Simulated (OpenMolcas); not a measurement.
# Run report: Co⁴⁺, multiconfigurational calculation

System: Co⁴⁺, among 5 point charges of −2 e at 1.64 Å, square pyramid (C4v), axial distortion 1.13, whose field is part of the energies.
Method: state-averaged SS-CASPT2, IPEA shift 0.25, imaginary shift 0.1 hartree, closed shells 3s 3p correlated, active space 5 electrons in the shell 3d, basis ANO-RCC-VDZP, DKH2 scalar Hamiltonian, spin-orbit coupling by RASSI with atomic mean-field integrals (OpenMolcas).

### Log (extracts)
```
--- CASPT2 ---
Orbital specifications:
      -----------------------

      Symmetry species                           1
                                                 a
      Frozen orbitals                            5
      Inactive orbitals                          4
      Active orbitals                            5
      Secondary orbitals                        20
      Deleted orbitals                           0
      Number of basis functions                 34
Type of calculation                        SS-CASPT2
      Fock operator                              state-specific
      IPEA shift                                 0.25
      Real shift                                 0.00
      Imaginary shift                            0.10
      The input orbitals will be transformed to quasi-canonical
Reference energy:       -1400.6663016547
      E2 (Non-variational):      -0.2512670815
      Shift correction:          -0.0000517812
      E2 (Variational):          -0.2513188627
      Total energy:           -1400.9176205174
      Residual norm:              0.0000008394
      Reference weight:           0.96777
      Contributions to the CASPT2 correlation energy
      Active & Virtual Only:         -0.0466285265
      One Inactive Excited:          -0.1321682750
      Two Inactive Excited:          -0.0724702799
::    CASPT2 Root  1     Total energy:  -1400.91762052
--- CASPT2 ---
Orbital specifications:
      -----------------------

      Symmetry species                           1
                                                 a
      Frozen orbitals                            5
      Inactive orbitals                          4
      Active orbitals                            5
      Secondary orbitals                        20
      Deleted orbitals                           0
      Number of basis functions                 34
Type of calculation                        SS-CASPT2
      Fock operator                              state-specific
      IPEA shift                                 0.25
      Real shift                                 0.00
      Imaginary shift                            0.10
      The input orbitals will be transformed to quasi-canonical
Reference energy:       -1400.4920419558
      E2 (Non-variational):      -0.2638831432
      Shift correction:          -0.0000644519
      E2 (Variational):          -0.2639475952
      Total energy:           -1400.7559895509
      Residual norm:              0.0000002448
      Reference weight:           0.96514
      Contributions to the CASPT2 correlation energy
      Active & Virtual Only:         -0.0520197774
      One Inactive Excited:          -0.1374019662
      Two Inactive Excited:          -0.0744613997
Reference energy:       -1400.4920419558
      E2 (Non-variational):      -0.2638831476
      Shift correction:          -0.0000644520
      E2 (Variational):          -0.2639475995
      Total energy:           -1400.7559895553
      Residual norm:              0.0000002448
      Reference weight:           0.96514
      Contributions to the CASPT2 correlation energy
      Active & Virtual Only:         -0.0520197825
      One Inactive Excited:          -0.1374019682
      Two Inactive Excited:          -0.0744613969
::    CASPT2 Root  1     Total energy:  -1400.75598955
::    CASPT2 Root  2     Total energy:  -1400.75598956
::    CASPT2 Root  3     Total energy:  -1400.75173523
::    CASPT2 Root  4     Total energy:  -1400.74475365
::    CASPT2 Root  5     Total energy:  -1400.74277823
::    CASPT2 Root  6     Total energy:  -1400.74277823
::    CASPT2 Root  7     Total energy:  -1400.74272356
::    CASPT2 Root  8     Total energy:  -1400.73852630
::    CASPT2 Root  9     Total energy:  -1400.73347383
::    CASPT2 Root 10     Total energy:  -1400.72886533
::    CASPT2 Root 11     Total energy:  -1400.72886533
::    CASPT2 Root 12     Total energy:  -1400.71666439
::    CASPT2 Root 13     Total energy:  -1400.71077062
::    CASPT2 Root 14     Total energy:  -1400.69786602
::    CASPT2 Root 15     Total energy:  -1400.69682824
::    CASPT2 Root 16     Total energy:  -1400.69073771
::    CASPT2 Root 17     Total energy:  -1400.69073771
::    CASPT2 Root 18     Total energy:  -1400.62239736
::    CASPT2 Root 19     Total energy:  -1400.61443668
::    CASPT2 Root 20     Total energy:  -1400.61443669
::    CASPT2 Root 21     Total energy:  -1400.60936954
::    CASPT2 Root 22     Total energy:  -1400.59196466
::    CASPT2 Root 23     Total energy:  -1400.59196466
::    CASPT2 Root 24     Total energy:  -1400.58473644
--- CASPT2 ---
Orbital specifications:
      -----------------------

      Symmetry species                           1
                                                 a
      Frozen orbitals                            5
      Inactive orbitals                          4
      Active orbitals                            5
      Secondary orbitals                        20
      Deleted orbitals                           0
      Number of basis functions                 34
Type of calculation                        SS-CASPT2
      Fock operator                              state-specific
      IPEA shift                                 0.25
      Real shift                                 0.00
      Imaginary shift                            0.10
      The input orbitals will be transformed to quasi-canonical
Reference energy:       -1400.4105328485
      E2 (Non-variational):      -0.2607436082
      Shift correction:          -0.0000564750
      E2 (Variational):          -0.2608000832
      Total energy:           -1400.6713329317
      Residual norm:              0.0000005244
      Reference weight:           0.96629
      Contributions to the CASPT2 correlation energy
      Active & Virtual Only:         -0.0489600386
      One Inactive Excited:          -0.1440951359
      Two Inactive Excited:          -0.0676884337
Reference energy:       -1400.4079459989
      E2 (Non-variational):      -0.2619587243
      Shift correction:          -0.0000620994
      E2 (Variational):          -0.2620208238
      Total energy:           -1400.6699668226
      Residual norm:              0.0000000645
      Reference weight:           0.96564
      Contributions to the CASPT2 correlation energy
      Active & Virtual Only:         -0.0490790906
      One Inactive Excited:          -0.1462605351
      Two Inactive Excited:          -0.0666190987
::    CASPT2 Root  1     Total energy:  -1400.67133293
::    CASPT2 Root  2     Total energy:  -1400.66996682
::    CASPT2 Root  3     Total energy:  -1400.66996682
::    CASPT2 Root  4     Total energy:  -1400.66501155
::    CASPT2 Root  5     Total energy:  -1400.66589657
::    CASPT2 Root  6     Total energy:  -1400.66291048
::    CASPT2 Root  7     Total energy:  -1400.66278875
::    CASPT2 Root  8     Total energy:  -1400.66278875
::    CASPT2 Root  9     Total energy:  -1400.66181954
::    CASPT2 Root 10     Total energy:  -1400.65785463
::    CASPT2 Root 11     Total energy:  -1400.65780411
::    CASPT2 Root 12     Total energy:  -1400.65780411
::    CASPT2 Root 13     Total energy:  -1400.65742814
::    CASPT2 Root 14     Total energy:  -1400.65628007
::    CASPT2 Root 15     Total energy:  -1400.65668384
::    CASPT2 Root 16     Total energy:  -1400.65668384
::    CASPT2 Root 17     Total energy:  -1400.64358673
::    CASPT2 Root 18     Total energy:  -1400.64650829
::    CASPT2 Root 19     Total energy:  -1400.63908831
::    CASPT2 Root 20     Total energy:  -1400.63908831
::    CASPT2 Root 21     Total energy:  -1400.64237204
::    CASPT2 Root 22     Total energy:  -1400.64014356
::    CASPT2 Root 23     Total energy:  -1400.64014357
::    CASPT2 Root 24     Total energy:  -1400.63408227
::    CASPT2 Root 25     Total energy:  -1400.62343250
::    CASPT2 Root 26     Total energy:  -1400.62281051
::    CASPT2 Root 27     Total energy:  -1400.62281598
::    CASPT2 Root 28     Total energy:  -1400.62281597
::    CASPT2 Root 29     Total energy:  -1400.61773776
::    CASPT2 Root 30     Total energy:  -1400.62295141
```

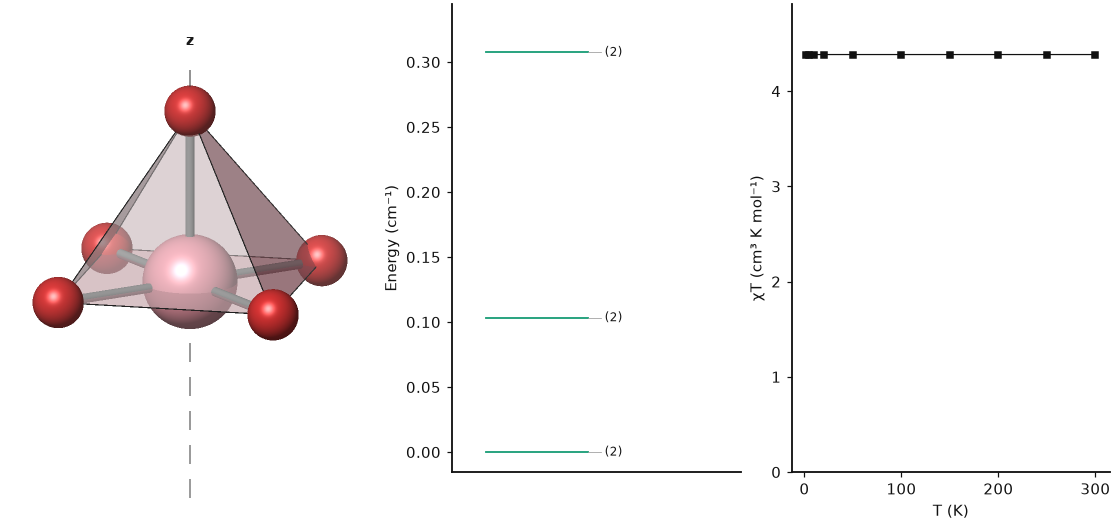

Fig. 1: Co⁴⁺ (3d⁵) among 5 point charges of −2 e at 1.64 Å, arranged as: square pyramid (C4v), axial distortion 1.13, with its levels and susceptibility. Labels give the representation in O, Td, D4 or D3 as the site allows (double group for half-integer spin) where it could be assigned and, in brackets, the degeneracy; spin-free states, where drawn, share the zero of the spin-orbit levels. Powder susceptibility by Van Vleck's formula. The ground level is a Kramers doublet, 100 % from states of spin multiplicity 6. Its principal g values are 2.00, 6.01 and 6.01, easy-plane. The next level lies at 0.10 cm⁻¹. χT is 4.38 cm³ K mol⁻¹ at 2 K and 4.38 at 300 K, an effective moment of 5.92 μB.

### Input file
```
&GATEWAY
Coord
1

Co 0.0 0.0 0.0
Basis=ANO-RCC-VDZP
Group=NoSym
NoMove
AngMom=0.0 0.0 0.0
AMFI
XField
5 Angstrom 0
1.640000 0.000000 0.000000 -2.000000
0.000000 1.640000 0.000000 -2.000000
-1.640000 0.000000 0.000000 -2.000000
0.000000 -1.640000 0.000000 -2.000000
0.000000 0.000000 1.853200 -2.000000
&SEWARD
&RASSCF
FileOrb=start.orb
Symmetry=1
Spin=6
nActEl=5 0 0
Inactive=9
Ras2=5
CIRoot=1 1 1
SDav=1
CIMx=300
Iter=120 100
PrWF=0.3
OrbListing=Nothing
MaxOrb=0
>>> COPY $Project.JobIph JOB001
&RASSCF
FileOrb=start.orb
Symmetry=1
Spin=4
nActEl=5 0 0
Inactive=9
Ras2=5
CIRoot=24 24 1
SDav=24
CIMx=300
Iter=120 100
PrWF=0.3
OrbListing=Nothing
MaxOrb=0
>>> COPY $Project.JobIph JOB002
&RASSCF
FileOrb=start.orb
Symmetry=1
Spin=2
nActEl=5 0 0
Inactive=9
Ras2=5
CIRoot=75 75 1
SDav=75
CIMx=300
Iter=120 100
PrWF=0.3
OrbListing=Nothing
MaxOrb=0
>>> COPY $Project.JobIph JOB003
&RASSI
NrOfJobIphs=3 1 24 75
1
1 2 3 4 5 6 7 8 9 10 11 12 13 14 15 16 17 18 19 20 21 22 23 24
1 2 3 4 5 6 7 8 9 10 11 12 13 14 15 16 17 18 19 20 21 22 23 24 25 26 27
28 29 30 31 32 33 34 35 36 37 38 39 40 41 42 43 44 45 46 47 48 49 50 51
52 53 54 55 56 57 58 59 60 61 62 63 64 65 66 67 68 69 70 71 72 73 74 75
IphNames
JOB001
JOB002
JOB003
EJob
SpinOrbit
DIPRint=1.0
SOCoupling=1000.0
Subsets=2
Property=9
'ANGMOM' 1 'ANGMOM' 2 'ANGMOM' 3 'MLTPL  1' 1 'MLTPL  1' 2 'MLTPL  1' 3
'AMFI' 1 'AMFI' 2 'AMFI' 3
SOProperty=3
'ANGMOM' 1 'ANGMOM' 2 'ANGMOM' 3
>>> COPY JOB001 $Project.JobIph
&CASPT2
Multistate=1 1
Frozen=5
IPEA=0.25
Imaginary=0.1
MaxIter=60
WThr=0.0 0.3 0.05
PrWF=0.5
NoMix
>>> COPY JOB002 $Project.JobIph
&CASPT2
Multistate=24 1 2 3 4 5 6 7 8 9 10 11 12 13 14 15 16 17 18 19 20 21 22
23 24
NoMult
Frozen=5
IPEA=0.25
Imaginary=0.1
MaxIter=60
WThr=0.0 0.3 0.05
PrWF=0.5
NoMix
>>> COPY JOB003 $Project.JobIph
&CASPT2
Multistate=75 1 2 3 4 5 6 7 8 9 10 11 12 13 14 15 16 17 18 19 20 21 22
23 24 25 26 27 28 29 30 31 32 33 34 35 36 37 38 39 40 41 42 43 44 45 46
47 48 49 50 51 52 53 54 55 56 57 58 59 60 61 62 63 64 65 66 67 68 69 70
71 72 73 74 75
NoMult
Frozen=5
IPEA=0.25
Imaginary=0.1
MaxIter=60
WThr=0.0 0.3 0.05
PrWF=0.5
NoMix
```

The file start.orb holds starting orbitals from an earlier step. A driver script formed the levels outside the program, from RASSI's spin-orbit matrix and the CASPT2 energies (for multi-state variants, the effective Hamiltonian), averaged over the components of each term or state. The log and the time are those of the CASPT2 step.

Run as:
```bash
OMP_NUM_THREADS=1 MOLCAS_MEM=1689 MOLCAS_PROJECT=a pymolcas a.inp > a.log  # once for each step of the input, in one work folder
```

### Key numbers

- outcome: converged
- energy of the lowest spin-free term: −1400.91762 hartree
- energy of the lowest spin-orbit level: −1400.91788 hartree
- CASPT2 correlation energy: −0.2513 hartree
- largest spread among components of a term: 0.0 cm⁻¹
- lowest reference weight: 0.958
- hardware: 1 thread of Arm Neoverse V1, 24 GiB of memory available, shared host
- wall time: 8.6 s

### Notes

Limits: point charges lack covalency, field too small at true ligand charges; small active space favours high spin, ground spin may be wrong.
